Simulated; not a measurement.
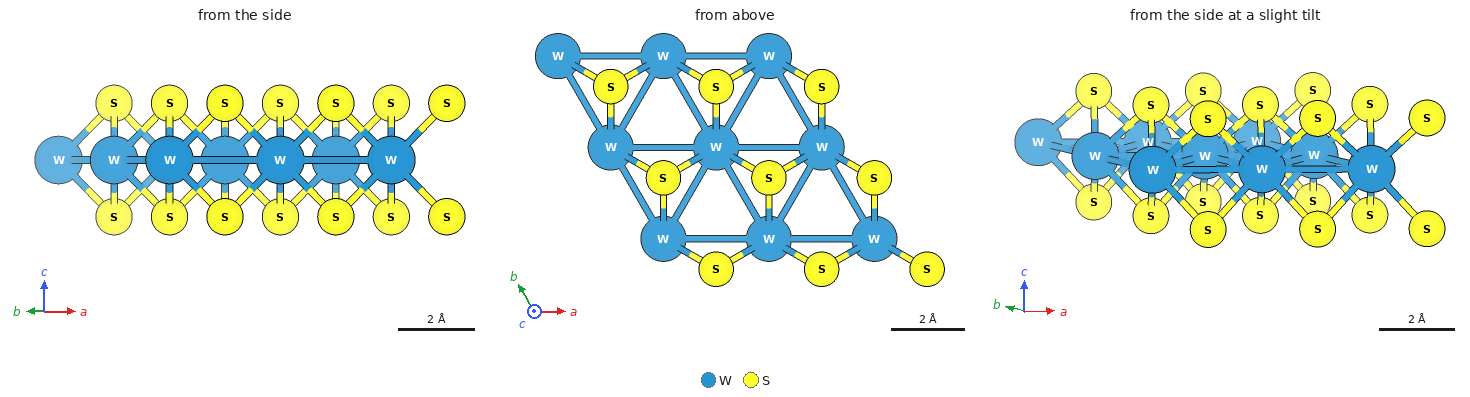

A ball-and-stick picture of a periodic sheet, seen from the side, from above and from the side at a slight tilt. The surface normal points up in side views; the vacuum is left out. 3×3 cells are drawn in the plane, with atoms at the edges repeated.

The cell holds 1 W, 2 S.

**Give the termination of both faces.**

The top face ends in S, the bottom face in S. The two faces are alike.

**What is its extent along the surface normal?**

About 3.0 Å from the lowest to the highest atom.

**Name the atomic layers in order from the top face down.**

Three planes: S / W / S.

The model was built from a structure listed in the Materials Project. The cell was then strained or its atoms displaced on purpose. A calculation with the program used it as input.

At this level of theory the run's own cell isn't at rest (compressed, at 19 GPa and forces up to 4.3 eV/Å), so its distances can differ from those at equilibrium, the more so the softer the solid.

Run time: the r2SCAN single point behind this (3 atoms in its input) took 36 s of wall time on one thread of AMD EPYC (Zen 3), with a peak memory of 0.63 GiB. The host was shared, and the program was a development build.
